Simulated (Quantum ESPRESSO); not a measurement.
# O K ELNES/XANES of Ca3SnO (Pm-3m) from DFT, part 3 of 3

What does one-electron theory with a core hole give for the O K edge of Ca3SnO (Pm-3m)?

Quantum ESPRESSO 7.5; X-ray absorption near-edge structure, plane-wave PAW LDA, one-electron final states by a Lanczos continued fraction.

So far. Step 8 (Spectrum with XCH, O atom 5): Main maxima below 24 eV (height): 0.8 eV (1.62), 3.8 eV (2.40), 6.6 eV (1.17), 13.1 eV (0.98), 14.4 eV (0.96) and 19.8 eV (1.23).  Step 8 (Spectrum with XCH, O atom 5): The total-energy difference is 534.97 eV. One term is added: -8.83 eV, since the hole is spin-paired here and a spin-polarised one costs that much less in the free atom (computed apart). The photon energy is then 526.14 eV.

### 9. Another broadening

The final state's lifetime shortens with energy, so measured features broaden above the edge; the saved Lanczos coefficients are redrawn with a width that grows.

xspectra_plot.in

```
&input_xspectra
   calculation='xanes_dipole', edge='K'
   prefix='x', outdir='tmp', xiabs=3, xe0=9.9543
   xonly_plot=.true., x_save_file='xanes.sav'
   xniter=3000, xcheck_conv=20, xerror=0.005
   xcoordcrys=.false., xepsilon(1)=1, xepsilon(2)=0, xepsilon(3)=0
/
&plot
   xnepoint=413, xemin=-10, xemax=45, terminator=.true., cut_occ_states=.true.
   gamma_mode='variable', gamma_energy(1)=4, gamma_energy(2)=25, gamma_value(1)=0.3, gamma_value(2)=2.5
/
&pseudos
   filecore='../O.wfc'
/
&cut_occ
   cut_desmooth=0.1, cut_stepl=0.05, cut_stepu=0.05, cut_ierror=1e-5
/
6 6 6 0 0 0
```

Run with:

```
OMP_NUM_THREADS=1 xspectra.x -in xspectra_plot.in > xspectra_plot.out
```

Output:

```text
     [... banner and references ...]
Reading input_file
     -------------------------------------------------------------------------

     calculation: xanes_dipole

     xonly_plot: TRUE
        => only the spectrum plot

     main plot parameters:
        cut_occ_states: TRUE
        gamma_mode:  variable
        -> first, constant up to point ( 4.00, 0.30) [eV]
        -> then, linear up to point (25.00, 2.50) [eV]
        -> finally, constant up to xemax
        xemin [eV]: -10.00
        xemax [eV]:  45.00
        xnepoint:  413
[...]
xemin [eV]: -10.00
        xemax [eV]:  45.00
        xnepoint:  413
        energy-dependent broadening parameter:
         -> first, constant up to point ( 4.00, 0.30) [eV]
         -> then, linear up to point (25.00, 2.50) [eV]
         -> finally, constant up to xemax
        Core level energy [eV]:  -543.1
         (from electron binding energy of neutral atoms in X-ray data booklet)

     Cross-section successfully written in xanes.dat

     -------------------------------------------------------------------------
                                END JOB XSpectra
     -------------------------------------------------------------------------
[key lines of the parts left out:]
Fermi level [eV]:  10.3184
```

It took 2.7 s on 1 MPI rank of Arm Neoverse V2, shared host; peak memory 0.05 GiB.

With a Lorentzian half width 0.3 eV up to 4 eV, rising linearly to 2.5 eV at 25 eV, the maxima are 0.7 eV (1.74), 1.7 eV (1.49), 3.6 eV (2.61), 6.6 eV (1.07) and 19.6 eV (0.85).

### 10. Another broadening

The saved Lanczos coefficients are redrawn with another constant width, to see how the features depend on it.

xspectra_plot.in, as its differences from that of step 9:

```diff
@@ -9,3 +9,3 @@
    xnepoint=413, xemin=-10, xemax=45, terminator=.true., cut_occ_states=.true.
-   gamma_mode='variable', gamma_energy(1)=4, gamma_energy(2)=25, gamma_value(1)=0.3, gamma_value(2)=2.5
+   xgamma=0.15
 /
```

Output:

```text
     [... banner and references ...]
Reading input_file
     -------------------------------------------------------------------------

     calculation: xanes_dipole

     xonly_plot: TRUE
        => only the spectrum plot

     main plot parameters:
        cut_occ_states: TRUE
        gamma_mode:  constant
        -> using xgamma [eV]:  0.15
        xemin [eV]: -10.00
        xemax [eV]:  45.00
        xnepoint:  413
        xe0 [eV]:   9.954300 (energy zero read in input file)

     WARNING: variable ef_r is obsolete

[...]
Using the following parameters:
        xe0 [eV]:    9.9543
        the occupied states are elimintate from the spectrum
        xemin [eV]: -10.00
        xemax [eV]:  45.00
        xnepoint:  413
        constant broadening parameter [eV]:    0.150
        Core level energy [eV]:  -543.1
         (from electron binding energy of neutral atoms in X-ray data booklet)

     Cross-section successfully written in xanes.dat

     -------------------------------------------------------------------------
                                END JOB XSpectra
     -------------------------------------------------------------------------
[key lines of the parts left out:]
Fermi level [eV]:  10.3184
```

It took 2.7 s on 1 MPI rank; peak memory 0.05 GiB.

With a Lorentzian half width 0.15 eV, the maxima are 0.5 eV (2.13), 1.9 eV (1.70), 3.6 eV (3.21), 4.8 eV (2.46), 6.6 eV (1.47) and 19.8 eV (1.64).

### 11. Spectrum with XCH, other settings, O atom 5

Another set-up is tried: terminator from yes to no and limit of Lanczos steps from 3000 to 60.

xspectra.in

```
&input_xspectra
   calculation='xanes_dipole', edge='K'
   prefix='x', outdir='tmp', xiabs=3, xe0=9.9543
   xonly_plot=.false., x_save_file='xanes.sav'
   xniter=60, xcheck_conv=20, xerror=0.005
   xcoordcrys=.false., xepsilon(1)=1, xepsilon(2)=0, xepsilon(3)=0
/
&plot
   xnepoint=413, xemin=-10, xemax=45, terminator=.false., cut_occ_states=.true.
   xgamma=0.4
/
&pseudos
   filecore='../O.wfc'
/
&cut_occ
   cut_desmooth=0.1, cut_stepl=0.05, cut_stepu=0.05, cut_ierror=1e-5
/
5 5 5 0 0 0
```

Run with:

```
OMP_NUM_THREADS=1 mpirun --oversubscribe --bind-to none -np 4 xspectra.x -nk 4 -in xspectra.in > xspectra.out
```

Output:

```text
     [... banner and references ...]
Reading input_file

     calculation: xanes_dipole

     xepsilon  [cartesian coordinates]:   1.000000   0.000000   0.000000

     xonly_plot: FALSE
        => complete calculation: Lanczos + spectrum plot

     filecore (core-wavefunction file): ../O.wfc

     main plot parameters:
        cut_occ_states: TRUE
        gamma_mode:  constant
        -> using xgamma [eV]:  0.40
        xemin [eV]: -10.00
        xemax [eV]:  45.00
        xnepoint:  413
        xe0 [eV]:   9.954300 (energy zero read in input file)

[...]
Results of STEP 1 successfully written in x_save_file
     x_save_file name:
     ->  xanes.sav
     x_save_file version:  2

     ... End STEP 1 ...

     ... Begin STEP 2 ...

     The spectrum is calculated using the following parameters:
        xe0 [eV]:    9.9543
        the occupied states are elimintate from the spectrum
        xemin [eV]: -10.00
        xemax [eV]:  45.00
        xnepoint:  413
        constant broadening parameter [eV]:    0.400
        Core level energy [eV]:  -543.1
         (from electron binding energy of neutral atoms in X-ray data booklet)

     Cross-section successfully written in xanes.dat

     ... End STEP 2 ...

                                END JOB XSpectra
```

Wall time 25 s (4 MPI ranks); peak memory 0.24 GiB.

No converged result was reached; the numbers in the log don't describe the system.

The fault put into the input: a short continued fraction without a terminator.

The first core-hole run, which has the sound setting, is the one that is kept.

### 12. What the core hole does

Both curves are counted from their own zero, so only the shift of weight within the empty states shows.

| E (eV) | no hole | XCH |
| --- | --- | --- |
| -2.0 | 0.05 | 0.09 |
| -1.0 | 0.08 | 0.19 |
| 0.0 | 0.19 | 0.92 |
| 1.0 | 0.73 | 1.60 |
| 2.0 | 1.33 | 1.29 |
| 3.0 | 1.24 | 1.41 |
| 4.0 | 1.02 | 2.29 |
| 5.0 | 2.29 | 1.50 |
| 6.0 | 2.30 | 0.84 |
| 7.0 | 1.14 | 0.99 |
| 8.0 | 1.59 | 0.58 |
| 9.0 | 0.78 | 0.52 |
| 10.0 | 0.65 | 0.58 |
| 11.0 | 0.58 | 0.59 |
| 12.0 | 0.64 | 0.69 |
| 13.0 | 0.63 | 0.95 |
| 14.0 | 0.89 | 0.94 |
| 15.0 | 0.93 | 0.84 |
| 16.0 | 0.80 | 0.85 |
| 17.0 | 0.67 | 0.78 |
| 18.0 | 0.90 | 0.75 |
| 19.0 | 0.70 | 0.88 |
| 20.0 | 0.77 | 1.14 |
| 21.0 | 1.07 | 0.87 |
| 22.0 | 0.86 | 0.82 |
| 23.0 | 0.78 | 0.86 |
| 24.0 | 0.85 | 0.62 |
| 25.0 | 0.69 | 0.76 |
| 26.0 | 0.65 | 0.75 |
| 27.0 | 0.82 | 0.68 |
| 28.0 | 0.62 | 0.81 |
| 29.0 | 0.71 | 0.84 |
| 30.0 | 0.78 | 0.78 |
| 31.0 | 0.86 | 0.75 |
| 32.0 | 0.77 | 0.66 |

With each curve scaled to its own mean, the area from −2 to 6 eV with the hole is 9.6 against 8.1, and the centre of weight from −1 to 20 eV moves by -0.3 eV: the hole pulls the absorber's empty states down.

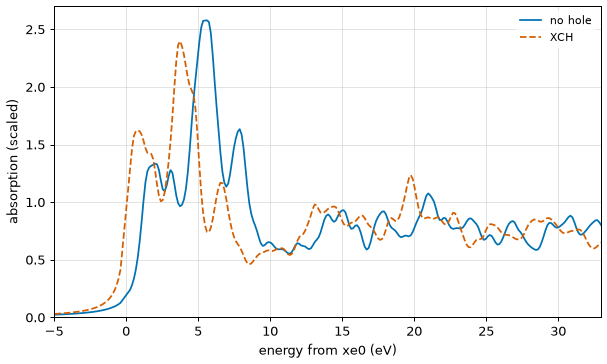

The O K edge with and without the core hole, each from its own zero; the highest intensity below 16 eV lies at 3.8 eV with the hole.

### 13. Outcome

```json
{"absorber and edge": "O K, atom 5 of the ground-state input (counted from 1)", "surroundings": "6 Ca at 2.42 Å (octahedral, site symmetry m-3m)", "highest intensity below 16 eV": "3.8 eV above the zero, height 2.40", "photon energy of the zero, with the added terms": "526.1 eV (raw 535.0 eV; LDA puts this hole about 4 eV below PBE, itself good to a few eV)"}
```

In words: The O K edge of atom 5, with 6 Ca at 2.42 Å (octahedral, site symmetry m-3m), has its highest intensity of the first 16 eV at 3.8 eV above the zero, near 530 eV in photon energy (LDA puts this hole about 4 eV below PBE, itself good to a few eV), 2.4 times the mean level of the first 20 eV (Lorentzian half width 0.4 eV). With each curve scaled to its own mean, the area from −2 to 6 eV with the hole is 9.6 against 8.1, and the centre of weight from −1 to 20 eV moves by -0.3 eV: the hole pulls the absorber's empty states down. The unit cell's mesh shows no gap over 0.35 eV. That is right for a metallic compound; for a small-gap or correlated insulator it would be the fault of the functional or of the assumed magnetic order, and the hole would be screened too well. Lifetime broadening is put in by hand, and intensities beyond about 20 eV depend on it and on the partial waves. The structure is a published determination, not relaxed.

[Banner, clock and machine lines of the logs are left out without a mark of their own.]

[Logs are printed without paths, hosts, clocks, repeated set-up lines and the standing remarks that a program may print on its own settings, such as how far it seeks lower states.]

[Hosts, paths, dates, database ids (printed as entryN), source tags and the programs' standing remarks are cut or masked in the printed files.]

[Lists of maxima count a maximum above −3 eV only where it reaches 4 % of the highest in the window and stands out from its surroundings by 2 % of it (1.5 % where it reaches 55 %); shoulders and weaker maxima are passed over, and of the rest the first, up to two pre-edge ones and the few strongest are named.]
